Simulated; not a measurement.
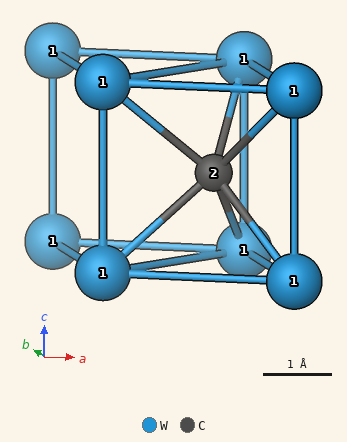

The input geometry (ball-and-stick view of the cell of the calculation, seen slightly off an axis; atoms are numbered from 1 in the order of the input). Near neighbours in the crystal (not all of them lie inside the picture): W has 6 C at 2.21 Å and 8 W at 2.85 to 2.92 Å; C has 6 W at 2.21 Å.

Geometry relaxation, with input and output: WC

The run: geometry relaxation of WC (2 atoms in the cell). Method and program: DFT, PBE, plane waves, PAW, no spin polarisation.

The structure derives from an entry of the Crystallography Open Database. Figures and captions count atoms from 1; the log counts them from 0 in places.

### Log
```
Engine: dft, x86_64-unknown-linux-gnu
Pseudopotentials: kind: paw
Pseudopotential: W, paw, valence charge 14, recommended cutoff 420 eV (normal), W.paw
Pseudopotential: C, paw, valence charge 4, recommended cutoff 420 eV (normal), C.paw
Functional definition: PBE
  parameter kappa = 0.804
  parameter beta = 0.06672455060314922
  exchange = pbe_x(kappa = kappa, mu = beta*pi^2/3)
  correlation = pbe_c(beta = beta)
Crystal: 2 atoms, lattice volume = 21.052 Å³
Basis set: ecut = 420 eV, 405 PW (Γ), exchange–correlation on 40×40×40 points (8 copies of the dense FFT grid, shifted against one another)
Bands: 13, of which v1, the nominal top of the filled ones, is band 9 counted from 1 (8 counted from 0)
Symmetry: 12 space group operations
Space group: P-6m2 (ITA 187), of the structure as read, at distance tolerance 2.8e-5 Å
k-points: 296 of 4536 (time reversal used)
Non-local potential: W, projectors of the file, l = 0: 3, l = 1: 2, l = 2: 2, l = 3: 1
Non-local potential: C, projectors of the file, l = 0: 2, l = 1: 2, l = 2: 1
PAW form: soft (Blöchl's): semilocal exchange-correlation on the pseudo side does not see the compensation charge
PAW one-centre angular grid: W, 590 points (default); XC on 64 Gauss nodes
PAW one-centre angular grid: C, 110 points (default); XC on 64 Gauss nodes
Initial density: superposition of atomic densities (neutral atoms: chi_scale 0, normalization atom), corrected by the library's trained network
Initial wavefunctions: pseudopotential atomic-orbital guess
Functional: x = pbe(κ = 0.804, μ = 0.2195149727645171), c = pbe(β = 0.06672455060314922)
SCF iter   1: F=—  HF=-10636.055830 eV  |F-HF|=—  |Δ(HF+E_count)|=         —  Δρ=7.10e-3  dr2=2.56e-3  ethr=1.77e-3  ⟨swp⟩=6.0  Hψ=19659  notcnv=0
preconditioner: auto → none  [metal: Δε(μ)=0.018 eV  Ē_g=9.960 eV  σ=0.001 eV  W_gap=0.50  n_scr=8 (ndim 8)  ℏωp=25.6 eV  f_vac=0.000  D(μ)=1.95/eV (n_scr^D=20)  sad-step TF]
SCF iter   2: F=—  HF=-10636.058350 eV  |F-HF|=—  |Δ(HF+E_count)|=   2.52e-3  S|Δr|=    0.00e0  Δρ=4.13e-3  dr2=9.15e-4  ethr=1.42e-5  ⟨swp⟩=2.0  Hψ=8559  notcnv=0  defer=14
SCF iter   3: F=—  HF=-10636.059368 eV  |F-HF|=—  |Δ(HF+E_count)|=   1.02e-3  S|Δr|=    0.00e0  Δρ=3.74e-4  dr2=2.71e-5  ethr=5.09e-6  ⟨swp⟩=2.2  Hψ=6652  notcnv=0  defer=14
SCF iter   4: F=—  HF=-10636.059356 eV  |F-HF|=—  |Δ(HF+E_count)|=   1.19e-5  S|Δr|=    0.00e0  Δρ=1.17e-4  dr2=1.86e-6  ethr=1.51e-7  ⟨swp⟩=2.2  Hψ=7233  notcnv=0  defer=14
SCF iter   5: F=-10636.059356 eV  HF=-10636.059356 eV  |F-HF|=3.00e-8  |Δ(HF+E_count)|=   3.17e-7  S|Δr|=    0.00e0  Δρ=1.83e-5  dr2=5.09e-8  ethr=5.56e-10  ⟨swp⟩=3.8  Hψ=17987  notcnv=0
SCF 1 converged in 5 iterations: F = -10636.059356 eV  dr2 = 5.09e-8
  greatest PAW one-centre occupation: 1.000 electrons in one spin orbital (limit 2), on the W atom at site 0 (counted from 0), in its partial waves of l = 0
relax step   1: F+E_penalty+E_count = -10636.05935594 eV  Δ(F+E_penalty+E_count) = +0.000e0 eV  max|allowed force component| = 8.327e-17 eV/Å  Δτ_max = 0.0000 Å  P = -0.107 GPa  Ω = 21.052 Å³  (5 SCF iters, dr2 threshold 1.00e-7 eV, accepted)
Crystal: 2 atoms, lattice volume = 21.034 Å³
Initial density: handed on by an earlier stage of this run
Initial wavefunctions: those handed on with the density
iter 1 solved again at ethr=3.29e-8 eV; its pass at ethr=3.10e-3 eV (dr2=5.92e-6 eV) is discarded
SCF iter   1: F=—  HF=-10636.059328 eV  |F-HF|=—  |Δ(HF+E_count)|=         —  Δρ=2.42e-4  dr2=1.12e-5  ethr=3.29e-8  ⟨swp⟩=3.4  Hψ=26263  notcnv=0
preconditioner: auto → none  [metal: Δε(μ)=0.017 eV  Ē_g=9.969 eV  σ=0.001 eV  W_gap=0.50  n_scr=8 (ndim 8)  ℏωp=25.6 eV  f_vac=0.000  D(μ)=1.95/eV (n_scr^D=20)]
SCF iter   2: F=—  HF=-10636.059321 eV  |F-HF|=—  |Δ(HF+E_count)|=   7.23e-6  S|Δr|=    0.00e0  Δρ=8.17e-5  dr2=8.17e-7  ethr=3.29e-8  ⟨swp⟩=2.3  Hψ=7062  notcnv=0
SCF iter   3: F=-10636.059321 eV  HF=-10636.059321 eV  |F-HF|=1.02e-8  |Δ(HF+E_count)|=   1.22e-7  S|Δr|=    0.00e0  Δρ=1.83e-5  dr2=2.22e-8  ethr=8.60e-10  ⟨swp⟩=6.0  Hψ=17920  notcnv=0
SCF 2 converged in 3 iterations: F = -10636.059321 eV  dr2 = 2.22e-8
relax step   2: F+E_penalty+E_count = -10636.05932065 eV  Δ(F+E_penalty+E_count) = +3.528e-5 eV  max|allowed force component| = 1.203e-16 eV/Å  Δτ_max = 0.0000 Å  P = +0.140 GPa  Ω = 21.034 Å³  energy of the carried Pulay correction = +3.611e-5 eV  (3 SCF iters, dr2 threshold 1.55e-7 eV, rejected (line search))
Crystal: 2 atoms, lattice volume = 21.046 Å³
iter 1 solved again at ethr=1.57e-8 eV; its pass at ethr=3.10e-3 eV (dr2=2.82e-6 eV) is discarded
SCF iter   1: F=—  HF=-10636.059388 eV  |F-HF|=—  |Δ(HF+E_count)|=         —  Δρ=1.64e-4  dr2=5.79e-6  ethr=1.57e-8  ⟨swp⟩=3.4  Hψ=26496  notcnv=0
preconditioner: auto → none  [metal: Δε(μ)=0.018 eV  Ē_g=9.966 eV  σ=0.001 eV  W_gap=0.50  n_scr=8 (ndim 8)  ℏωp=25.6 eV  f_vac=0.000  D(μ)=1.95/eV (n_scr^D=20)]
SCF iter   2: F=—  HF=-10636.059383 eV  |F-HF|=—  |Δ(HF+E_count)|=   5.37e-6  S|Δr|=    0.00e0  Δρ=5.03e-5  dr2=3.73e-7  ethr=1.57e-8  ⟨swp⟩=2.5  Hψ=6975  notcnv=0
SCF iter   3: F=—  HF=-10636.059383 eV  |F-HF|=—  |Δ(HF+E_count)|=   9.90e-8  S|Δr|=    0.00e0  Δρ=1.04e-5  dr2=6.97e-9  ethr=2.07e-9  ⟨swp⟩=2.7  Hψ=6033  notcnv=0
SCF iter   4: F=—  HF=-10636.059383 eV  |F-HF|=—  |Δ(HF+E_count)|=   3.53e-9  S|Δr|=    0.00e0  Δρ=9.76e-7  dr2=5.39e-11  ethr=3.87e-11  ⟨swp⟩=2.5  Hψ=5608  notcnv=0
SCF iter   5: F=-10636.059383 eV  HF=-10636.059383 eV  |F-HF|=5.46e-12  |Δ(HF+E_count)|=  5.28e-11  S|Δr|=    0.00e0  Δρ=8.21e-8  dr2=6.06e-13  ethr=1.00e-12  ⟨swp⟩=6.0  Hψ=16181  notcnv=0
SCF 3 converged in 5 iterations: F = -10636.059383 eV  dr2 = 6.06e-13
relax step   3: F+E_penalty+E_count = -10636.05938284 eV  Δ(F+E_penalty+E_count) = -2.690e-5 eV  max|allowed force component| = 8.789e-17 eV/Å  Δτ_max = 0.0000 Å  P = -0.007 GPa  Ω = 21.046 Å³  energy of the carried Pulay correction = +1.318e-5 eV  (5 SCF iters, accepted)
Initial wavefunctions: pseudopotential atomic-orbital guess (no wavefunctions were taken with the density)
iter 1 solved again at ethr=6.65e-8 eV; its pass at ethr=3.10e-3 eV (dr2=1.20e-5 eV) is discarded
SCF iter   1: F=—  HF=-10636.059379 eV  |F-HF|=—  |Δ(HF+E_count)|=         —  Δρ=1.87e-6  dr2=2.07e-10  ethr=6.65e-8  ⟨swp⟩=3.1  Hψ=32195  notcnv=0
eigensolver tolerance schedule: the retry pair's looser diagonalisation over-reported the residual by 57916.04 of it (diagonalisation noise at an unbounded share of the residual, at the tolerance the schedule requests for it); recorded, not acted on — ethr = c·dr2/N_el stays at c = 1.0e-1
SCF iter   2: F=—  HF=-10636.059376 eV  |F-HF|=—  |Δ(HF+E_count)|=   3.29e-6  S|Δr|=    0.00e0  Δρ=9.66e-7  dr2=4.59e-11  ethr=1.15e-12  ⟨swp⟩=4.0  Hψ=9907  notcnv=0
SCF iter   3: F=-10636.059376 eV  HF=-10636.059376 eV  |F-HF|=3.09e-11  |Δ(HF+E_count)|=  3.46e-11  S|Δr|=    0.00e0  Δρ=5.65e-7  dr2=1.33e-11  ethr=1.00e-12  ⟨swp⟩=5.9  Hψ=15253  notcnv=0
SCF 4 converged in 3 iterations: F = -10636.059376 eV  dr2 = 1.33e-11
relax step   4: F+E_penalty+E_count = -10636.05937560 eV  Δ(F+E_penalty+E_count) = +7.241e-6 eV  max|allowed force component| = 6.939e-17 eV/Å  Δτ_max = 0.0000 Å  P = -0.007 GPa  Ω = 21.046 Å³  stress off target by 8.07e-3 GPa  SCF on the basis re-selected at this cell (its energy is not comparable with the rows above)  (3 SCF iters)
```

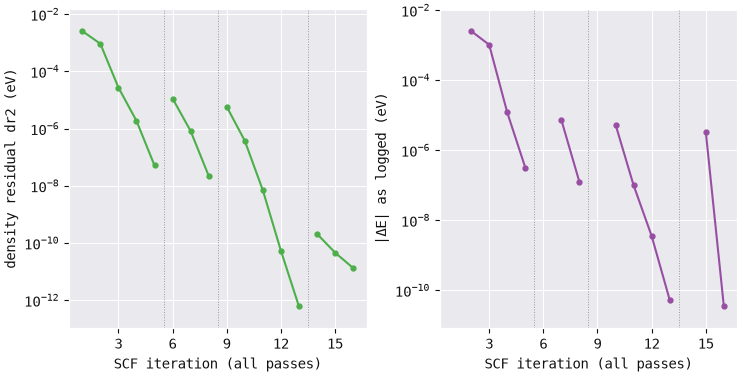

Convergence of the self-consistent field: density residual dr2 and size of the energy change against the SCF iteration. The dotted lines part the SCF passes of the relaxation: geometry steps, rejected trials and re-solves on a re-selected basis. The passes take 5, 3, 5 and 3 iterations.

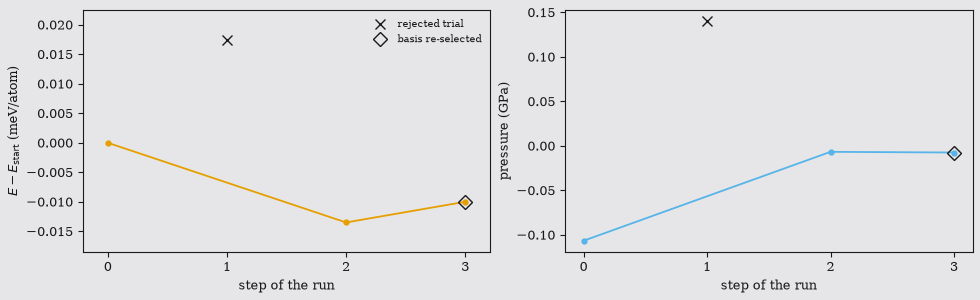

Progress of the relaxation, step by step (the first geometry is step 0 here and step 1 in the log). After 2 geometry steps the energy has fallen by next to nothing (0.0 meV per atom). All forces vanish by symmetry, so only the cell relaxes. Pressure: −0.11 GPa at the start and −0.01 GPa at the end. The line search rejected the trial step at point 1 (counted from 0) and went back. The atoms keep their places relative to the cell (all moves are under 0.005 Å). The space group stays P-6m2 (No. 187). A last SCF at the same geometry on a re-selected plane-wave basis shifts the energy by +0.0 meV per atom.

```
basis re-selected at this cell: Δ(F+E_penalty+E_count) = +7.241e-6 eV, ΔP = -0.001 GPa vs the last step (what re-selecting the basis moved, of the pressure what is left beyond the Pulay correction that the steps carried, after the strain that the cell walked since its last selection, with what the two solves' SCF thresholds leave and, on support functions, any second-order correction that the steps lacked; it is no measure of the basis error at this ecutwfc). This SCF's stress stands 8.07e-3 GPa from its target on what of the cell is left free (relax.cell.stress_tol is 5.00e-2 GPa) and its largest allowed force component is 6.94e-17 eV/Å (relax.f_tol is 5.00e-3 eV/Å): within both
SCF converged after 3 iterations
Stability not checked: this state was not tested for a lower state beside it, because cold or Methfessel-Paxton smearing, or corrected tetrahedra, fill the levels in a way that the test cannot read (fill_not_monotonic; see scf.lower_state_search)
Free energy (F): -10636.059376 eV
Harris-Foulkes:  -10636.059376 eV  (|F-HF|=3.09e-11)
Internal energy: -10636.059375 eV  (E = F + TS)
E sigma→0 (E₀):  -10636.059375 eV
Entropy (-TS):   -0.000000 eV (-0.000 meV/atom)
Fermi energy:    20.242488 eV
--- Per-component energies (eV) ---
  E_band       = -64.024954
  E_kinetic    = 540.770812
  E_local      = -674.986328  (includes V_loc(G=0)·N_el)
  E_nonlocal   = 25.375034
  E_hartree    = 237.860124
  E_xc         = -316.192325
  E_vxc        = -299.968551  (∫ρ·V_xc dr)
  E_paw        = -8661.053658  (= ΣΔE_a)
  E_vpaw       = -130.936127  (= ΣTr[D̂ρ^β])
  E_aug_tail   = -0.000056  (compensation charges beyond the density's cutoff)
  E_ewald      = -1787.832978
  E_smearing   = -0.000000  (= −TS)
  E_closure    = 0.000000  (closes the sum)
  Σ components = -10636.059376   (vs F -10636.059376, Δ=0.00e0)
--- Forces (eV/Å), atoms counted from 1 ---
  atom   1  W      0.00000000    -0.00000000     0.00000000
  atom   2  C      0.00000000    -0.00000000     0.00000000
  max |Σ_I F_I| component: 2.22e-16 eV/Å
--- Stress (GPa, compression-positive) ---
       -0.007162       0.000000       0.000000
        0.000000      -0.007162       0.000000
        0.000000       0.000000      -0.008075
  P = ⅓ Tr σ = -0.0075 GPa (-0.075 kbar)
--- Band table (eV; the first three rows and the last of 296) ---
  k-point 0: bands = ["-53.7035", "-17.7166", "-17.6251", "-17.6251", "5.9181", "16.0250", "16.9638", "16.9638", "20.3524", "23.4285", "23.4285", "25.7972", "25.7972"]
  k-point 1: bands = ["-53.7016", "-17.7538", "-17.6219", "-17.6219", "6.0409", "15.9618", "17.0199", "17.0199", "20.3308", "22.9965", "22.9965", "26.0576", "26.0576"]
  k-point 2: bands = ["-53.6962", "-17.8568", "-17.6129", "-17.6129", "6.3984", "15.6932", "17.1826", "17.1826", "20.4123", "22.1404", "22.1404", "26.3624", "26.3624"]
  k-point 295: bands = ["-53.6045", "-18.2480", "-18.0942", "-18.0463", "9.3833", "13.1589", "14.9091", "18.6442", "19.6148", "24.5755", "26.4826", "27.7049", "29.2565"]
--- Relaxed structure (3 steps of the walk, 2 accepted, 1 SCFs on fresh bases) ---
  F+E_penalty+E_count = -10636.05937560 eV   max|allowed force component| = 6.939e-17 eV/Å   (the final SCF, on the basis selected at the relaxed cell)
  cell:  # Å, volume = 21.0457 Å³
    - [2.921610506469884, -2.8858546625861326e-11, 0.0]
    - [-1.4608052532099498, 2.5301889185808686, 0.0]
    - [0.0, 0.0, 2.8470032191221817]
  atoms:
    - { symbol: W, position: [-3.700743415524894e-17, 1.0145922846331977e-34, 0.0] }
    - { symbol: C, position: [0.6666666666666665, 0.33333333333333326, 0.49999999999999994] }
```

### Trajectory as extended XYZ (Å, eV, eV/Å), 4 frames, from step=1 to step=4
```
2
Lattice="2.9225 0.0000 0.0000 -1.4613 2.5310 0.0000 0.0000 0.0000 2.8462" Properties=species:S:1:pos:R:3:forces:R:3 step=1 energy=-10636.05936 pressure_GPa=-0.11
W     0.0000    0.0000    0.0000    0.0000   0.0000   0.0000
C     1.4613    0.8437    1.4231    0.0000   0.0000   0.0000
2
Lattice="2.9195 0.0000 0.0000 -1.4598 2.5284 0.0000 0.0000 0.0000 2.8495" Properties=species:S:1:pos:R:3:forces:R:3 step=2 energy=-10636.05932 pressure_GPa=0.14 accepted=F
W     0.0000    0.0000    0.0000    0.0000   0.0000   0.0000
C     1.4598    0.8428    1.4247    0.0000   0.0000   0.0000
2
Lattice="2.9216 0.0000 0.0000 -1.4608 2.5302 0.0000 0.0000 0.0000 2.8470" Properties=species:S:1:pos:R:3:forces:R:3 step=3 energy=-10636.05938 pressure_GPa=-0.01
W     0.0000    0.0000    0.0000    0.0000   0.0000   0.0000
C     1.4608    0.8434    1.4235    0.0000   0.0000   0.0000
2
Lattice="2.9216 0.0000 0.0000 -1.4608 2.5302 0.0000 0.0000 0.0000 2.8470" Properties=species:S:1:pos:R:3:forces:R:3 step=4 energy=-10636.05938 pressure_GPa=-0.01
W     0.0000    0.0000    0.0000    0.0000   0.0000   0.0000
C     1.4608    0.8434    1.4235    0.0000   0.0000   0.0000
```

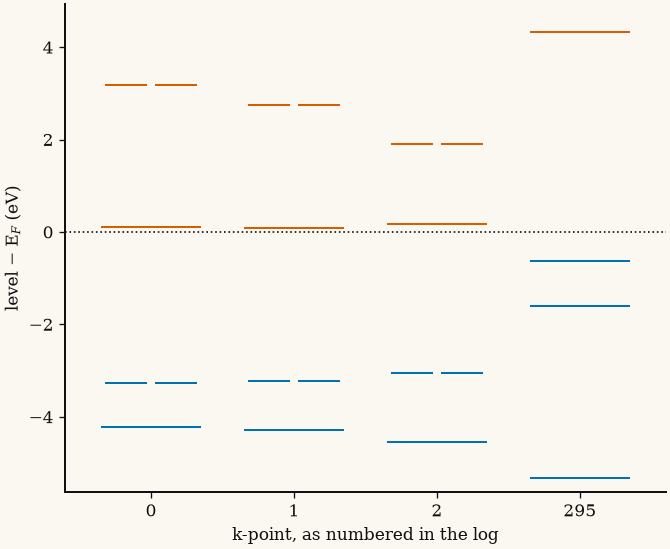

Kohn–Sham levels near the Fermi level (dotted) at the few k-points that the log prints; levels within 0.02 eV of each other stand side by side. The system is metallic on the full mesh.

This output came from the following input.

### The input
```yaml
crystal:
  lattice:
    - [2.9225169299, 0.0, 0.0]
    - [-1.4612584649, 2.5309739042, 0.0]
    - [0.0, 0.0, 2.8461543311]
  atoms:
    - { symbol: W, position: [0.0, 0.0, 0.0] }
    - { symbol: C, position: [0.6666666667, 0.3333333333, 0.5] }
kpoints:
  mp_grid: { grid: [18, 18, 14] }
hamiltonian:
  xc: pbe
scf:
  occupations: { method: cold, width: 0.001 }
output:
  forces: true
  eigenvalues: true
  stress: true
relax:
  adjacent_minimum: "off"
  f_tol: 0.005
  max_steps: 80
  cell: { stress_tol: 0.05 }
accuracy: medium
```

Command:
```bash
dft run input.yaml --threads 2 --pin off --max-ram 5632MiB --backend cpu --events-out ev --progress --plain --runs-dir out
```

### Key numbers

- outcome: converged
- space group (tolerance 0.01 Å): P-6m2 (187)
- electrons treated: 18
- free energy: −10636.0594 eV
- Fermi energy: 20.242 eV
- gap on the k-point mesh: none (metallic)
- pressure: −0.01 GPa
- final volume: 21.05 Å³
- largest force (length of the vector) at the end: under 0.001 eV/Å
- final cell: a = 2.922 Å, b = 2.922 Å, c = 2.847 Å, α = 90.00°, β = 90.00°, γ = 120.00°
- hardware: 2 threads of Intel Xeon (Sapphire Rapids), 64 GiB of memory available, shared host
- wall time: 17 s (CPU time 32 s)
- peak memory: 0.48 GiB

### Remarks

Settings chosen away from the usual ones: scf.occupations.method set to cold (from gaussian); scf.occupations.width set to 0.001 (from 0.1); accuracy set to medium; basis.ecutwfc removed. Spin–orbit coupling is left out, which matters for W.
